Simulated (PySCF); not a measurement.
# Excited-state calculation of Si₂H₅O₂F

The run: excited-state calculation of Si₂H₅O₂F. Method and program: TDA (TPSSh)/aug-cc-pVDZ, RKS (PySCF 2.14.0).

The geometry comes from this level: PBE0-D4/def2-TZVP.

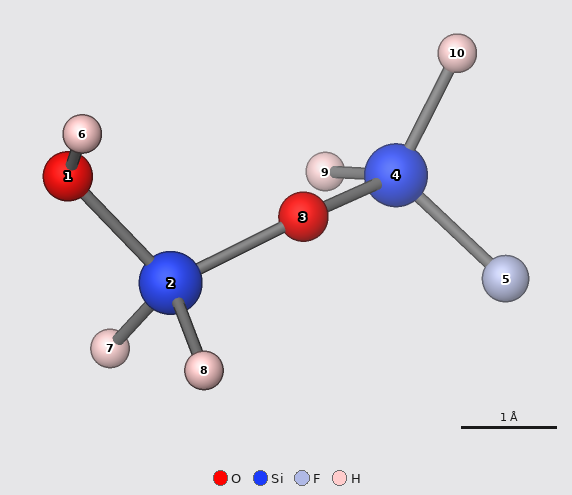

Fig. 1: The input geometry (ball-and-stick view, seen at an oblique angle; atoms are numbered from 1 in the order of the input). Bond lengths as drawn: F–Si 1.59 Å, H–O 0.96 Å, H–Si 1.48 Å and O–Si 1.62 to 1.64 Å.

Input file (input.py):
```python
from pyscf import gto, dft, tdscf

system = gto.M(
    atom='''
O     -4.078596    -1.094151    -1.598519
Si    -1.971740    -1.445074     0.634381
O      0.225822     0.722631     0.453912
Si     3.099151     1.469262    -0.276845
F      4.767779     1.518773     2.228176
H     -5.242289     0.287427    -1.479845
H     -0.845086    -3.966157     0.211082
H     -3.140347    -1.186370     3.165858
H      4.216546    -0.446920    -1.980055
H      3.125796     4.044014    -1.352477
''',
    max_memory=1860,
    basis='aug-cc-pvdz',
    unit='bohr',
    verbose=4,
)

myscf = dft.RKS(system, xc='tpssh')
myscf.conv_tol = 1e-10
myscf.grids.level = 0
myscf.kernel()
if not myscf.converged:
    myscf = myscf.newton().run(myscf.mo_coeff, myscf.mo_occ)

e_tot = myscf.e_tot
print(f'total energy: {e_tot:.8f} hartree')

td = tdscf.TDA(myscf)
td.nstates = 3
td.kernel()
td.analyze()
roots = td.e * 27.211386
osc = td.oscillator_strength()
print('state   eV      nm      f')
for i, (w, f) in enumerate(zip(roots, osc), 1):
    print('%3d %9.4f %8.1f %9.5f' % (i, w, 1239.842 / w, f))
```

Machine: 1 thread of Arm Neoverse V1, 24 GiB of memory available, shared host.

Launched with:
```bash
OMP_NUM_THREADS=1 python input.py
```

What the program printed:
```
PySCF version 2.14.0

[INPUT] num. atoms = 10
[INPUT] num. electrons = 58
[INPUT] charge = 0
[INPUT] spin (= nelec alpha-beta = 2S) = 0
[INPUT] symmetry False subgroup None
[INPUT] Mole.unit = bohr
[INPUT] Symbol           X                Y                Z      unit          X                Y                Z       unit  Magmom
[INPUT]  1 O     -2.158300055749  -0.578999774505  -0.845899826023 AA   -4.078596000000  -1.094151000000  -1.598519000000 Bohr   0.0
[INPUT]  2 Si    -1.043399873859  -0.764700228893   0.335699968241 AA   -1.971740000000  -1.445074000000   0.634381000000 Bohr   0.0
[INPUT]  3 O      0.119499856124   0.382399857104   0.240199886163 AA    0.225822000000   0.722631000000   0.453912000000 Bohr   0.0
[INPUT]  4 Si     1.640000082400   0.777499967271  -0.146500064957 AA    3.099151000000   1.469262000000  -0.276845000000 Bohr   0.0
[INPUT]  5 F      2.522999993503   0.803700060161   1.179099961119 AA    4.767779000000   1.518773000000   2.228176000000 Bohr   0.0
[INPUT]  6 H     -2.774099871857   0.152099818203  -0.783100249694 AA   -5.242289000000   0.287427000000  -1.479845000000 Bohr   0.0
[INPUT]  7 H     -0.447200252468  -2.098799899331   0.111699784035 AA   -0.845086000000  -3.966157000000   0.211082000000 Bohr   0.0
[INPUT]  8 H     -1.661800066781  -0.627799967719   1.675299906609 AA   -3.140347000000  -1.186370000000   3.165858000000 Bohr   0.0
[INPUT]  9 H      2.231300051996  -0.236499879104  -1.047799982368 AA    4.216546000000  -0.446920000000  -1.980055000000 Bohr   0.0
[INPUT] 10 H      1.654100009185   2.140000049441  -0.715700006693 AA    3.125796000000   4.044014000000  -1.352477000000 Bohr   0.0

nuclear repulsion = 308.392715969682
number of shells = 65
number of NR pGTOs = 260
number of NR cGTOs = 168
basis = aug-cc-pvdz
ecp = {}

******** <class 'pyscf.dft.rks.RKS'> ********
method = RKS
initial guess = minao
damping factor = 0
level_shift factor = 0
DIIS = <class 'pyscf.scf.diis.CDIIS'>
diis_start_cycle = 1
diis_space = 8
diis_damp = 0
SCF conv_tol = 1e-10
SCF conv_tol_grad = None
SCF max_cycles = 50
direct_scf = True
direct_scf_tol = 1e-13
XC library pyscf.dft.libxc version 7.0.0
    S. Lehtola, C. Steigemann, M. J.T. Oliveira, and M. A.L. Marques.,  SoftwareX 7, 1–5 (2018)
XC functionals = tpssh
radial grids:
    Treutler-Ahlrichs [JCP 102, 346 (1995); DOI:10.1063/1.469408] (M4) radial grids

becke partition: Becke, JCP 88, 2547 (1988); DOI:10.1063/1.454033
pruning grids: <function nwchem_prune>
grids dens level: 0
symmetrized grids: False
atomic radii adjust function: <function treutler_atomic_radii_adjust>
small_rho_cutoff = 0
Set gradient conv threshold to 1e-05
Initial guess from minao.
tot grids = 9608
init E= -832.856286991781
  HOMO = -0.350904639629388  LUMO = -0.0486941406537467  gap/eV = 8.22357
cycle= 1 E= -832.277801486392  delta_E= 0.578  |g|= 1.12  |ddm|= 4.23
  HOMO = -0.15523719028187  LUMO = -0.0079935666214066  gap/eV = 4.00670
cycle= 2 E= -831.694003539097  delta_E= 0.584  |g|= 2.05  |ddm|= 2.83
  HOMO = -0.307426807947613  LUMO = -0.0289156476981542  gap/eV = 7.57867
cycle= 3 E= -832.499450889506  delta_E= -0.805  |g|= 0.102  |ddm|= 1.98
  HOMO = -0.299604277929716  LUMO = -0.0204002279689748  gap/eV = 7.59753
cycle= 4 E= -832.50092377985  delta_E= -0.00147  |g|= 0.0822  |ddm|= 0.383
  HOMO = -0.303108005836006  LUMO = -0.0212063668421854  gap/eV = 7.67093
cycle= 5 E= -832.502104678548  delta_E= -0.00118  |g|= 0.0163  |ddm|= 0.0798
  HOMO = -0.303075135412003  LUMO = -0.0219978479559098  gap/eV = 7.64850
cycle= 6 E= -832.5021558617  delta_E= -5.12e-05  |g|= 0.00372  |ddm|= 0.0212
  HOMO = -0.303083709020979  LUMO = -0.0219949157494259  gap/eV = 7.64882
cycle= 7 E= -832.502157834487  delta_E= -1.97e-06  |g|= 0.00178  |ddm|= 0.00466
  HOMO = -0.303018497899663  LUMO = -0.0220120763062033  gap/eV = 7.64657
cycle= 8 E= -832.502158444955  delta_E= -6.1e-07  |g|= 0.000164  |ddm|= 0.00203
  HOMO = -0.303045889902379  LUMO = -0.0220146707740305  gap/eV = 7.64725
cycle= 9 E= -832.502158451216  delta_E= -6.26e-09  |g|= 3.25e-05  |ddm|= 0.000277
  HOMO = -0.303045829371902  LUMO = -0.022014267668534  gap/eV = 7.64726
cycle= 10 E= -832.502158451481  delta_E= -2.65e-10  |g|= 7.21e-06  |ddm|= 7.16e-05
  HOMO = -0.303046051191451  LUMO = -0.0220143342862658  gap/eV = 7.64726
cycle= 11 E= -832.502158451491  delta_E= -1.07e-11  |g|= 1.42e-06  |ddm|= 1.2e-05
  HOMO = -0.303045831121527  LUMO = -0.0220142501323881  gap/eV = 7.64726
```

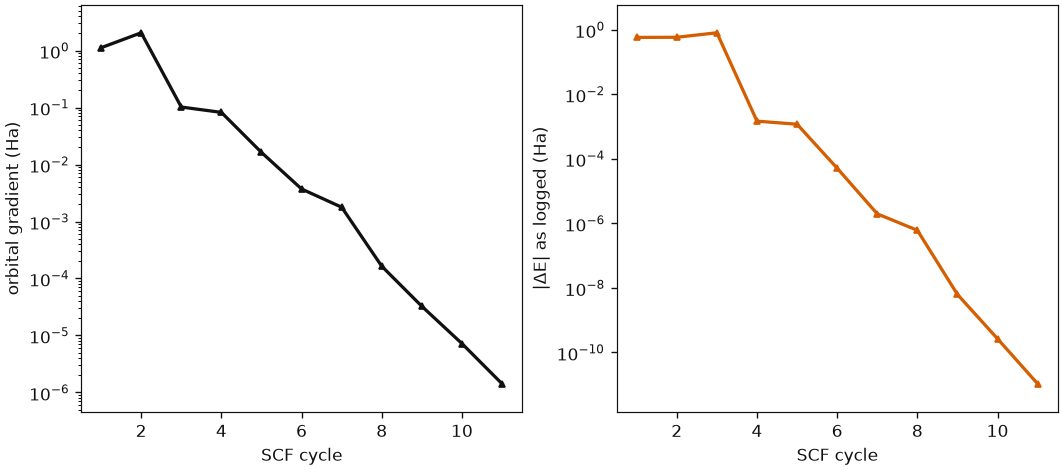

Fig. 2: Convergence of the self-consistent field: orbital gradient and size of the energy change against the SCF cycle. The residual falls almost steadily, with no more than small rises.

```
Extra cycle  E= -832.502158451493  delta_E= -2.05e-12  |g|= 1.66e-06  |ddm|= 4.03e-06
converged SCF energy = -832.502158451493
total energy: -832.50215845 hartree

******** <class 'pyscf.tdscf.rks.TDA'> for <class 'pyscf.dft.rks.RKS'> ********
nstates = 3 singlet
deg_eia_thresh = 1.000e-03
wfnsym = None
conv_tol = 1e-05
eigh lindep = 1e-12
eigh level_shift = 0
eigh max_cycle = 100

Excitation energies (eV)
[7.20327201 7.60511526 7.65651509]

** Singlet excitation energies and oscillator strengths **
      29 -> 30       -0.69721
      27 -> 30       -0.25877
      28 -> 30       -0.61101
      29 -> 31       -0.14924
      29 -> 32       -0.16992
      27 -> 30        0.12405
      28 -> 30        0.15135
      29 -> 31       -0.64260
      29 -> 32       -0.19015

** Transition electric dipole moments (AU) **
state          X           Y           Z        Dip. S.      Osc.
  1        -0.0089     -0.1146      0.0019      0.0132      0.0023
  2         0.0523      0.1049     -0.1732      0.0437      0.0081
  3         0.0722     -0.1756     -0.0000      0.0360      0.0068

** Transition velocity dipole moments (imaginary part, AU) **
state          X           Y           Z        Dip. S.      Osc.
  1        -0.0047     -0.0194      0.0044      0.0004      0.0011
  2         0.0188      0.0285     -0.0399      0.0028      0.0066
  3         0.0084     -0.0317      0.0079      0.0011      0.0027

** Transition magnetic dipole moments (imaginary part, AU) **
state          X           Y           Z
  1        -0.6316     -0.5742      0.0649
  2         0.1213      0.7600      0.4905
  3         0.4266      0.4042     -0.3642
state   eV      nm      f
  1    7.2033    172.1   0.00233
  2    7.6051    163.0   0.00815
  3    7.6565    161.9   0.00676
```

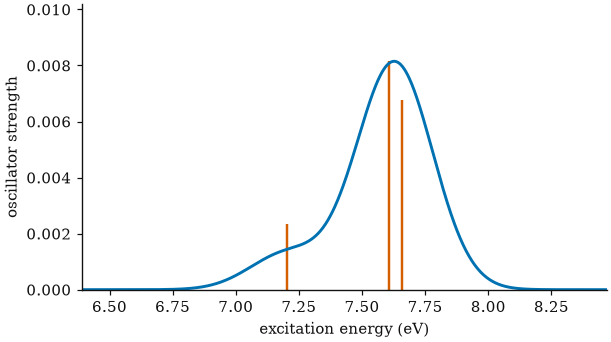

Fig. 3: Computed excitations as sticks (degenerate states added up, dark ones marked on the axis), with a Gaussian envelope of 0.35 eV full width at half maximum, scaled to the tallest. Of the 3 states the lowest lies at 7.20 eV (f = 0.002); the strongest line is at 7.61 eV, or 163 nm (f = 0.008).

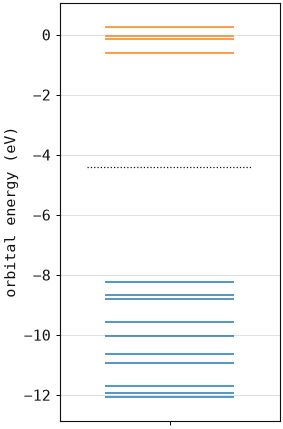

Fig. 4: Orbital energies near the frontier; the dotted line parts filled from empty levels, and levels within 0.02 eV of each other stand side by side. Highest filled −8.25 eV, lowest empty −0.60 eV, 7.65 eV apart.

Summary:

```json
{"quantity": "outcome", "value": "converged"}
{"quantity": "total energy", "value": "−832.502158 hartree"}
{"quantity": "basis functions", "value": "168"}
{"quantity": "HOMO", "value": "−8.25 eV"}
{"quantity": "LUMO", "value": "−0.60 eV"}
{"quantity": "dipole moment", "value": "1.58 D"}
{"quantity": "lowest excitation", "value": "7.20 eV"}
{"quantity": "wall time", "value": "3 min"}
{"quantity": "peak memory", "value": "1 GiB"}
```
